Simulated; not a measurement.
# Charge state +1 of K_Cd in CdS (P6_3mc)

How does the lattice of CdS (P6_3mc) respond to K_Cd at charge +1, and which states lie at the filling edge? The model is a cell of 72 host atoms with 1 Cd taken out and 1 K put in.

Main program and level: unnamed code; plane-wave PAW DFT, r2SCAN and PBEsol; relaxation and single points of a defect supercell at fixed charge in a uniform background.

## (1) Starting point

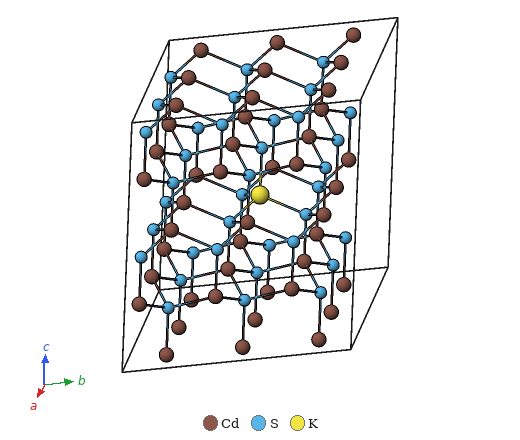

The starting structure, seen slightly off an axis (cadmium brown, sulfur blue, potassium yellow). Some periodic images of atoms are drawn too.

The cell holds 72 atoms: 35 Cd, 36 S and 1 K. Its edges and angles: a = 12.492 Å, b = 12.492 Å, c = 13.535 Å, α = 90.0°, β = 90.0°, γ = 120.0°. It derives from CdS (space group P6_3mc). Nearest the centre at fractional (0.444, 0.556, 0.500): K38 at 0.00 Å, S11 at 2.54 Å, S43 at 2.54 Å, S35 at 2.54 Å, S40 at 2.55 Å, Cd9 at 4.15 Å, Cd13 at 4.15 Å, Cd41 at 4.15 Å. The cell carries charge +1.

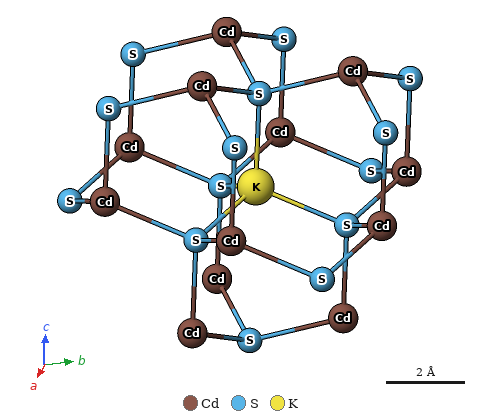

The atoms within 5 Å of the centre.

As a file:

```xyz
72
Lattice="12.4917 0.0000 0.0000 -6.2458 10.8181 0.0000 0.0000 0.0000 13.5350" Properties=species:S:1:pos:R:3 pbc="T T T"
Cd    2.0819    1.2020    3.3845
Cd    0.0000    2.4040    0.0007
S     2.0819    1.2020    5.9344
S     0.0000    2.4040    2.5506
Cd    2.0819    1.2020   10.1520
Cd    0.0000    2.4040    6.7682
S     2.0819    1.2020   12.7019
S     0.0000    2.4040    9.3181
Cd    0.0000    4.8080    3.3845
Cd   -2.0819    6.0101    0.0007
S     0.0000    4.8080    5.9344
S    -2.0819    6.0101    2.5506
Cd    0.0000    4.8080   10.1520
Cd   -2.0819    6.0101    6.7682
S     0.0000    4.8080   12.7019
S    -2.0819    6.0101    9.3181
Cd   -2.0819    8.4141    3.3845
Cd   -4.1639    9.6161    0.0007
S    -2.0819    8.4141    5.9344
S    -4.1639    9.6161    2.5506
Cd   -2.0819    8.4141   10.1520
Cd   -4.1639    9.6161    6.7682
S    -2.0819    8.4141   12.7019
S    -4.1639    9.6161    9.3181
Cd    6.2458    1.2020    3.3845
Cd    4.1639    2.4040    0.0007
S     6.2458    1.2020    5.9344
S     4.1639    2.4040    2.5506
Cd    6.2458    1.2020   10.1520
Cd    4.1639    2.4040    6.7682
S     6.2458    1.2020   12.7019
S     4.1639    2.4040    9.3181
Cd    4.1639    4.8080    3.3845
Cd    2.0819    6.0101    0.0007
S     4.1639    4.8080    5.9344
S     2.0819    6.0101    2.5506
Cd    4.1639    4.8080   10.1520
K     2.0819    6.0101    6.7682
S     4.1639    4.8080   12.7019
S     2.0819    6.0101    9.3181
Cd    2.0819    8.4141    3.3845
Cd    0.0000    9.6161    0.0007
S     2.0819    8.4141    5.9344
S     0.0000    9.6161    2.5506
Cd    2.0819    8.4141   10.1520
Cd    0.0000    9.6161    6.7682
S     2.0819    8.4141   12.7019
S     0.0000    9.6161    9.3181
Cd   10.4097    1.2020    3.3845
Cd    8.3278    2.4040    0.0007
S    10.4097    1.2020    5.9344
S     8.3278    2.4040    2.5506
Cd   10.4097    1.2020   10.1520
Cd    8.3278    2.4040    6.7682
S    10.4097    1.2020   12.7019
S     8.3278    2.4040    9.3181
Cd    8.3278    4.8080    3.3845
Cd    6.2458    6.0101    0.0007
S     8.3278    4.8080    5.9344
S     6.2458    6.0101    2.5506
Cd    8.3278    4.8080   10.1520
Cd    6.2458    6.0101    6.7682
S     8.3278    4.8080   12.7019
S     6.2458    6.0101    9.3181
Cd    6.2458    8.4141    3.3845
Cd    4.1639    9.6161    0.0007
S     6.2458    8.4141    5.9344
S     4.1639    9.6161    2.5506
Cd    6.2458    8.4141   10.1520
Cd    4.1639    9.6161    6.7682
S     6.2458    8.4141   12.7019
S     4.1639    9.6161    9.3181
```

Screening for the image-charge correction: ε∞ = (6.29, 6.29, 6.38), ε0 = (9.82, 9.82, 10.49), computed on the host (DFPT, PBEsol, on the r2SCAN cell), and a cell off the functional's own equilibrium shifts the ionic part.

The cell's shortest repeat is 12.5 Å.

## (2) Relaxation, r2SCAN

Random displacements of about 0.05 Å break the site symmetry at the start, so that the relaxation can reach a distorted minimum if there is one. Forces are taken at one point at (¼, ¼, ¼). The cell holds 1 electron fewer than the neutral one, with a uniform background that keeps it neutral on the whole.

A first try with fixed occupations did not converge (60 cycles in all, 4.6 s). This run has a Fermi–Dirac width of 0.01 eV.

qp1.relax_smeared/input.yaml

```yaml
crystal:
  lattice:
    - [4.16389211, -3.0e-08, 0.0]
    - [-2.08194603, 3.60603636, 0.0]
    - [0.0, 0.0, 6.76750658]
  atoms:
    - { symbol: Cd, position: [0.66666667, 0.33333333, 0.50010523] }
    - { symbol: Cd, position: [0.33333333, 0.66666667, 0.00010523] }
    - { symbol: S, position: [0.66666667, 0.33333333, 0.87689477] }
    - { symbol: S, position: [0.33333333, 0.66666667, 0.37689477] }
  supercell: [3, 3, 2]
  defects: [{ substitution: { at: 37, symbol: K } }]
total_charge: 1
basis:
  ecutwfc: 500
  xc_grid: 2
hamiltonian:
  xc: r2scan
  pseudopotentials: { kind: paw, paw: { folder: soft_1 } }
kpoints:
  mp_grid: { grid: [1, 1, 1], shift: [0.25, 0.25, 0.25] }
scf:
  occupations: { method: fermi_dirac, width: 0.01 }
  max_iter: 60
output:
  forces: true
  charged_corrections: { epsilon: [6.29, 6.29, 6.38], static_epsilon: [9.82, 9.82, 10.49] }
relax:
  f_tol: 0.02
  max_steps: 80
  random_displacement: { amplitude: 0.05, seed: 3813 }
checkpoint:
  write: "../qp1.relax_smeared.run"
  compress: false
  write_wavefunctions: true
  write_every: 100000
```

Launch:

```console
$ dft run input.yaml --threads 10 --pin off --max-ram 37683MiB --backend cuda --events-out ev --progress --plain --runs-dir out
```

Numbers of over 12 decimals in the logs are rounded to 6 here.

The log of the run:

```text
[... repeated set-up lines and file paths are left out, and long positions are rounded to six places ...]
Engine: dft, x86_64-unknown-linux-gnu
Pseudopotentials: kind: paw
Pseudopotential: Cd, paw, valence charge 20, recommended cutoff 500 eV (meta_gga), soft_1/Cd.paw
Pseudopotential: S, paw, valence charge 6, recommended cutoff 500 eV (meta_gga), soft_1/S.paw
Pseudopotential: K, paw, valence charge 9, recommended cutoff 500 eV (meta_gga), soft_1/K.paw
Functional definition: r2SCAN
  parameter k0 = 0.174
  parameter k1 = 0.065
  parameter a1 = 4.9479
  exchange = r2scan_x(k0 = k0, k1 = k1, a1 = a1)
  correlation = r2scan_c
device memory: the entry about to start is reckoned to put 8.5 GiB on a device that reports 78.6 GiB free
GPU FFT provider: cuFFT
GPU libraries: cuBLAS 13.8.2, cuFFT 12.4.0, cuSOLVER 12.3.4
Crystal: 72 atoms, lattice volume = 1829.072 Å³
Basis set: ecut = 500 eV, 46549 PW (Γ), exchange–correlation on 192×192×200 points (8 copies of the dense FFT grid, shifted against one another)
Bands: 555, of which v1, the nominal top of the filled ones, is band 462 counted from 1 (461 counted from 0)
Symmetry: 1 space group operations
k-points: 1
Non-local potential: Cd, projectors of the file, l = 0: 3, l = 1: 2, l = 2: 2, l = 3: 1
Non-local potential: S, projectors of the file, l = 0: 2, l = 1: 2, l = 2: 1
Non-local potential: K, projectors of the file, l = 0: 3, l = 1: 2, l = 2: 2
PAW form: soft (Blöchl's): semilocal exchange-correlation on the pseudo side does not see the compensation charge
PAW frozen core: Cd, regenerated for the run's functional (the file was generated under x = pbe(κ = 0.804, μ = 0.219515), c = pbe(β = 0.066725))
PAW frozen core: S, regenerated for the run's functional (the file was generated under x = pbe(κ = 0.804, μ = 0.219515), c = pbe(β = 0.066725))
PAW frozen core: K, regenerated for the run's functional (the file was generated under x = pbe(κ = 0.804, μ = 0.219515), c = pbe(β = 0.066725))
PAW one-centre angular grid: Cd, 590 points (default); XC on 160 Gauss nodes
PAW one-centre angular grid: S, 302 points (default); XC on 160 Gauss nodes
PAW one-centre angular grid: K, 302 points (default); XC on 160 Gauss nodes
Initial density: superposition of atomic densities (chi_scale 0.1, normalization cell, long waves kept (reshape's long-wave potential 0.11 eV rms))
Initial wavefunctions: pseudopotential atomic-orbital guess
GPU buffer pool allocated for 921600 grid points (all kernels)
GPU transforms: local potential and band sums: pruned to the plane-wave sphere, on 96×96×100
Functional: x = r2scan, c = r2scan; τ floored in thin density (d = 2e-4 eV/Å³)
iter 1 solved again at ethr=2.84e-3 eV; its pass at ethr=3.10e-3 eV (dr2=2.62e1 eV) is discarded
SCF iter   1: F=—  HF=-323605.136169 eV  |F-HF|=—  |Δ(HF+E_count)|=         —  Δρ=3.43e-2  dr2=2.62e1  dr2_τ=6.11e-1  ethr=2.84e-3  ⟨swp⟩=3.0  Hψ=2726  notcnv=0
preconditioner: auto → LDOS  [insulator: Δε(μ)=0.064 eV  Ē_g=12.227 eV  σ=0.010 eV  W_gap=0.92  n_scr=442 (ndim 8)  ℏωp=22.0 eV  f_vac=0.076  D(μ)=14.77/eV (n_scr^D=58)  ε∞_Penn≈4.2  β→1.0]
SCF iter   2: F=—  HF=-323608.756256 eV  |F-HF|=—  |Δ(HF+E_count)|=    3.62e0  Δρ=2.79e-2  dr2=2.58e1  dr2_τ=7.89e-1  ethr=2.83e-3  ⟨swp⟩=3.0  Hψ=1757  notcnv=0  defer=88
SCF iter   3: F=—  HF=-323602.089883 eV  |F-HF|=—  |Δ(HF+E_count)|=    6.67e0  Δρ=8.86e-3  dr2=2.39e0  dr2_τ=7.20e-2  ethr=2.79e-3  ⟨swp⟩=3.0  Hψ=970  notcnv=0  defer=88
SCF iter   4: F=—  HF=-323602.162556 eV  |F-HF|=—  |Δ(HF+E_count)|=   7.27e-2  Δρ=5.26e-3  dr2=1.04e0  dr2_τ=3.61e-2  ethr=2.59e-4  ⟨swp⟩=2.0  Hψ=965  notcnv=0  defer=88
SCF iter   5: F=—  HF=-323602.134507 eV  |F-HF|=—  |Δ(HF+E_count)|=   2.80e-2  Δρ=3.21e-3  dr2=4.64e-1  dr2_τ=9.18e-3  ethr=1.12e-4  ⟨swp⟩=3.0  Hψ=794  notcnv=0  defer=88
SCF iter   6: F=—  HF=-323602.115288 eV  |F-HF|=—  |Δ(HF+E_count)|=   1.92e-2  Δρ=2.27e-3  dr2=3.18e-1  dr2_τ=3.85e-3  ethr=5.03e-5  ⟨swp⟩=2.0  Hψ=514  notcnv=0  defer=88
SCF iter   7: F=—  HF=-323602.112662 eV  |F-HF|=—  |Δ(HF+E_count)|=   2.63e-3  Δρ=1.34e-3  dr2=1.05e-1  dr2_τ=1.67e-3  ethr=3.44e-5  ⟨swp⟩=2.0  Hψ=484  notcnv=0  defer=88
SCF iter   8: F=—  HF=-323602.117782 eV  |F-HF|=—  |Δ(HF+E_count)|=   5.12e-3  Δρ=1.20e-3  dr2=8.35e-2  dr2_τ=1.22e-3  ethr=1.14e-5  ⟨swp⟩=2.0  Hψ=756  notcnv=0  defer=88
SCF iter   9: F=—  HF=-323602.125279 eV  |F-HF|=—  |Δ(HF+E_count)|=   7.50e-3  Δρ=5.46e-4  dr2=1.80e-2  dr2_τ=3.89e-4  ethr=9.04e-6  ⟨swp⟩=2.0  Hψ=484  notcnv=0  defer=88
SCF iter  10: F=—  HF=-323602.072273 eV  |F-HF|=—  |Δ(HF+E_count)|=   5.30e-2  Δρ=2.90e-4  dr2=5.11e-3  dr2_τ=2.88e-5  ethr=1.95e-6  ⟨swp⟩=1.0  Hψ=467  notcnv=0  defer=88
SCF iter  11: F=—  HF=-323602.097986 eV  |F-HF|=—  |Δ(HF+E_count)|=   2.57e-2  Δρ=4.00e-4  dr2=9.98e-3  dr2_τ=1.33e-4  ethr=5.53e-7  ⟨swp⟩=2.0  Hψ=839  notcnv=0  defer=88
SCF iter  12: F=—  HF=-323602.097692 eV  |F-HF|=—  |Δ(HF+E_count)|=   2.94e-4  Δρ=1.69e-4  dr2=1.66e-3  dr2_τ=3.57e-6  ethr=5.53e-7  ⟨swp⟩=1.0  Hψ=467  notcnv=0  defer=88
SCF iter  13: F=—  HF=-323602.097639 eV  |F-HF|=—  |Δ(HF+E_count)|=   5.29e-5  Δρ=1.79e-5  dr2=1.64e-5  dr2_τ=2.76e-7  ethr=1.80e-7  ⟨swp⟩=1.0  Hψ=467  notcnv=0  defer=88
SCF iter  14: F=-323602.097636 eV  HF=-323602.097640 eV  |F-HF|=3.70e-6  |Δ(HF+E_count)|=   1.15e-6  Δρ=1.00e-5  dr2=4.82e-6  dr2_τ=8.15e-8  ethr=1.08e-9  ⟨swp⟩=4.0  Hψ=1665  notcnv=0
SCF 1 converged in 14 iterations: F = -323602.097636 eV  dr2 = 4.82e-6
  greatest PAW one-centre occupation: 1.002 electrons in one spin orbital (limit 2), on the Cd atom at site 32 (counted from 0), in its partial waves of l = 0
relax step   1: F+E_penalty+E_count = -323602.09763638 eV  Δ(F+E_penalty+E_count) = +0.000e0 eV  max|allowed force component| = 2.266e0 eV/Å  Δτ_max = 0.0000 Å  (14 SCF iters, dr2 threshold 1.00e-5 eV, accepted)
[... the SCF cycles and remarks between the steps are left out from here to the last step ...]
relax step   2: F+E_penalty+E_count = -323603.62413289 eV  Δ(F+E_penalty+E_count) = -1.526e0 eV  max|allowed force component| = 7.180e-1 eV/Å  Δτ_max = 0.1949 Å  (9 SCF iters, dr2 threshold 1.00e-4 eV, accepted)
relax step   3: F+E_penalty+E_count = -323603.96263692 eV  Δ(F+E_penalty+E_count) = -3.385e-1 eV  max|allowed force component| = 9.676e-2 eV/Å  Δτ_max = 0.1457 Å  (9 SCF iters, dr2 threshold 3.22e-5 eV, accepted)
relax step   4: F+E_penalty+E_count = -323603.92840494 eV  Δ(F+E_penalty+E_count) = +3.423e-2 eV  max|allowed force component| = 1.043e-1 eV/Å  Δτ_max = 0.1590 Å  (12 SCF iters, dr2 threshold 5.85e-7 eV, rejected (line search))
relax step   5: F+E_penalty+E_count = -323603.99150324 eV  Δ(F+E_penalty+E_count) = -2.887e-2 eV  max|allowed force component| = 3.669e-2 eV/Å  Δτ_max = 0.0795 Å  (14 SCF iters, accepted)
relax step   6: F+E_penalty+E_count = -323603.99962094 eV  Δ(F+E_penalty+E_count) = -8.118e-3 eV  max|allowed force component| = 5.147e-2 eV/Å  Δτ_max = 0.1000 Å  (13 SCF iters, accepted)
relax step   7: F+E_penalty+E_count = -323604.00419891 eV  Δ(F+E_penalty+E_count) = -4.578e-3 eV  max|allowed force component| = 6.094e-2 eV/Å  Δτ_max = 0.1474 Å  (12 SCF iters, accepted)
relax step   8: F+E_penalty+E_count = -323604.00609779 eV  Δ(F+E_penalty+E_count) = -1.899e-3 eV  max|allowed force component| = 3.112e-2 eV/Å  Δτ_max = 0.0300 Å  (8 SCF iters, dr2 threshold 3.71e-6 eV, accepted)
relax step   9: F+E_penalty+E_count = -323604.00618199 eV  Δ(F+E_penalty+E_count) = -8.420e-5 eV  max|allowed force component| = 2.154e-2 eV/Å  Δτ_max = 0.0092 Å  (8 SCF iters, accepted)
SCF iter   1: F=—  HF=-323603.980626 eV  |F-HF|=—  |Δ(HF+E_count)|=         —  Δρ=7.07e-5  dr2=6.96e-5  dr2_τ=1.61e-3  ethr=8.65e-8  ⟨swp⟩=5.0  Hψ=1435  notcnv=0  defer=88
SCF iter   2: F=—  HF=-323604.006298 eV  |F-HF|=—  |Δ(HF+E_count)|=   2.57e-2  Δρ=4.82e-5  dr2=8.51e-5  dr2_τ=2.71e-6  ethr=7.53e-9  ⟨swp⟩=3.0  Hψ=1102  notcnv=0  defer=88
SCF iter   3: F=—  HF=-323604.006273 eV  |F-HF|=—  |Δ(HF+E_count)|=   2.49e-5  Δρ=1.46e-5  dr2=3.10e-6  dr2_τ=9.04e-8  ethr=7.53e-9  ⟨swp⟩=2.0  Hψ=870  notcnv=0  defer=88
SCF iter   4: F=—  HF=-323604.006273 eV  |F-HF|=—  |Δ(HF+E_count)|=   3.08e-7  Δρ=6.17e-6  dr2=1.67e-6  dr2_τ=5.06e-8  ethr=3.35e-10  ⟨swp⟩=2.0  Hψ=929  notcnv=0  defer=88
SCF iter   5: F=—  HF=-323604.006273 eV  |F-HF|=—  |Δ(HF+E_count)|=   3.78e-7  Δρ=2.22e-6  dr2=2.41e-7  dr2_τ=6.48e-9  ethr=1.81e-10  ⟨swp⟩=2.0  Hψ=779  notcnv=0  defer=88
SCF iter   6: F=-323604.006273 eV  HF=-323604.006273 eV  |F-HF|=5.34e-8  |Δ(HF+E_count)|=   4.97e-8  Δρ=9.06e-7  dr2=6.06e-8  dr2_τ=3.22e-10  ethr=1.08e-11  ⟨swp⟩=4.0  Hψ=1711  notcnv=0
SCF 10 converged in 6 iterations: F = -323604.006273 eV  dr2 = 6.06e-8
relax step  10: F+E_penalty+E_count = -323604.00627285 eV  Δ(F+E_penalty+E_count) = -9.086e-5 eV  max|allowed force component| = 1.152e-3 eV/Å  Δτ_max = 0.0038 Å  (6 SCF iters, accepted)
NSCF: frozen V_eff on 1 k-points
the band table was solved once a step of the walk had ended and its energy, with any forces and stress, was formed, with the checks that follow a solve (2493 applications of the Hamiltonian). They found nothing against the state; [...]
iter 1 solved again at ethr=6.51e-12 eV; its pass at ethr=3.10e-3 eV (dr2=6.02e-8 eV) is discarded
SCF iter   1: F=—  HF=-323604.006273 eV  |F-HF|=—  |Δ(HF+E_count)|=         —  Δρ=9.06e-7  dr2=6.06e-8  dr2_τ=3.22e-10  ethr=6.51e-12  ⟨swp⟩=2.0  Hψ=2004  notcnv=0
SCF iter   2: F=-323604.006273 eV  HF=-323604.006273 eV  |F-HF|=2.53e-8  |Δ(HF+E_count)|=   4.60e-9  Δρ=6.58e-7  dr2=2.85e-8  dr2_τ=1.78e-10  ethr=6.51e-12  ⟨swp⟩=3.0  Hψ=1304  notcnv=0
SCF 11 converged in 2 iterations: F = -323604.006273 eV  dr2 = 2.85e-8
NSCF: frozen V_eff on 1 k-points
the band table was solved once a step of the walk had ended and its energy, with any forces and stress, was formed, with the checks that follow a solve (2035 applications of the Hamiltonian). They found nothing against the state; [...]
SCF converged after 2 iterations
Free energy (F): -323604.006273 eV
Harris-Foulkes:  -323604.006273 eV  (|F-HF|=2.53e-8)
Internal energy: -323603.998394 eV  (E = F + TS)
E sigma→0 (E₀):  -323604.002334 eV
Entropy (-TS):   -0.007878 eV (-0.109 meV/atom)
Fermi energy:    6.045074 eV
--- Per-component energies (eV) ---
  E_band       = -19079.907014
  E_kinetic    = 19447.985819
  E_local      = -145216.116289  (includes V_loc(G=0)·N_el)
  E_nonlocal   = 5498.671362
  E_hartree    = 66062.998276
  E_xc         = -8343.392497
  E_vxc        = -10954.696984  (∫ρ·V_xc dr)
  E_paw        = -167263.802539  (= ΣΔE_a)
  E_vpaw       = -20664.281037  (= ΣTr[D̂ρ^β])
  E_aug_tail   = 0.000338  (compensation charges beyond the density's cutoff)
  E_vtau       = 682.530501  (kinetic-family band-sum trace: ∫τ·v_τ [+ j·A + Jᵃ·Aᵃ] dr)
  E_ewald      = -93766.428310
  E_core_change = -23.914553  (= ΣΔE_core)
  E_smearing   = -0.007878  (= −TS)
  E_closure    = 0.000000  (closes the sum)
  E_deformation_potential = 12.476825  (in the stress; not in F)
  Σ components = -323604.006273   (vs F -323604.006273, Δ=0.00e0)
--- Forces (eV/Å), atoms counted from 1 ---
  atom   1  Cd    -0.00005335     0.00009277    -0.00020158
  atom   2  Cd     0.00012047    -0.00017591    -0.00037514
  [... 6 atoms left out ...]
  atom   9  Cd    -0.00010183     0.00006194     0.00002619
  [... 1 atom left out ...]
  atom  11  S     -0.00034086     0.00019016     0.00020297
  [... 1 atom left out ...]
  atom  13  Cd    -0.00042801     0.00015364    -0.00030122
  [... 21 atoms left out ...]
  atom  35  S     -0.00010236    -0.00003911    -0.00016164
  [... 1 atom left out ...]
  atom  37  Cd     0.00010935     0.00001209    -0.00000809
  atom  38  K     -0.00008144     0.00004543     0.00013897
  [... 1 atom left out ...]
  atom  40  S      0.00021303    -0.00018287     0.00034360
  atom  41  Cd    -0.00003789     0.00030945     0.00005470
  [... 1 atom left out ...]
  atom  43  S     -0.00030022     0.00019673    -0.00000972
  [... 1 atom left out ...]
  atom  45  Cd    -0.00024571     0.00028234    -0.00026623
  [... 27 atoms left out ...]
  max |Σ_I F_I| component: 1.43e-2 eV/Å
--- Charged-cell corrections in eV (Makov–Payne, q = +1.000 e, ε = [9.820, 9.820, 10.490]) ---
  F (periodic)     = -323604.006273  (uncorrected; the corrections below are reported, never added to it)
  E_corr1          = +0.166944  (monopole, q²α_M/2ε̄L, of the cell on which ε is isotropic)
  F Makov-Payne    = -323603.839329  (F + E_corr1; no measured alignment; for a localised charge, not one spread in a band: unchecked)
  no potential alignment in this run, which stands beside a crystal: run the host's input off dft write-host-input, and read the two finished runs by dft place-levels (neither reads a slab, a wire or a sheet, whose cell leaves a vacuum)
--- Band table (eV) ---
  k-point 0: bands = ["-97.8889", "-97.8815", "-97.8804", "-97.8610", [... 547 left out ...] "13.7147", "13.7427", "13.7819", "13.7943"]
--- Relaxed structure (10 steps of the walk, 9 accepted, 0 SCFs on fresh bases) ---
  F+E_penalty+E_count = -323604.00627285 eV   max|allowed force component| = 1.152e-3 eV/Å
  atoms:
    - { symbol: Cd, position: [0.222331, 0.111339, 0.250732] }
    - { symbol: Cd, position: [0.109579, 0.222008, -0.001882] }
    [... 6 atoms left out ...]
    - { symbol: Cd, position: [0.216665, 0.441092, 0.244894] }
    [... 1 atom left out ...]
    - { symbol: S, position: [0.185786, 0.430223, 0.428874] }
    [... 1 atom left out ...]
    - { symbol: Cd, position: [0.228008, 0.447155, 0.754115] }
    [... 21 atoms left out ...]
    - { symbol: S, position: [0.580443, 0.419172, 0.426840] }
    [... 1 atom left out ...]
    - { symbol: Cd, position: [0.554057, 0.446527, 0.754272] }
    - { symbol: K, position: [0.449846, 0.551339, 0.472874] }
    [... 1 atom left out ...]
    - { symbol: S, position: [0.445437, 0.555864, 0.693614] }
    - { symbol: Cd, position: [0.559746, 0.784617, 0.244923] }
    [... 1 atom left out ...]
    - { symbol: S, position: [0.571012, 0.815578, 0.429097] }
    [... 1 atom left out ...]
    - { symbol: Cd, position: [0.553988, 0.773182, 0.754252] }
    [... 27 atoms left out ...]
```

Elapsed: 21 s, on 1 × NVIDIA H100 80GB HBM3 with 10 threads of AMD EPYC 7R13 (Zen 3), shared host; peak memory 3 GiB.

(Continued in part 2 of 2.)

[Logs are printed without paths, hosts, clocks, repeated set-up lines and the standing remarks that a program may print on its own settings, such as how far it seeks lower states.]

[Hosts, paths, dates, database ids (printed as entryN), source tags and the programs' standing remarks are cut or masked in the printed files.]

[A defect's name tells the site on which it was built; relaxed atoms can leave that site.]

[For some hosts the program warned that the k-mesh of the response run may be too coarse for force constants and the static dielectric constant; such warnings are not shown here.]
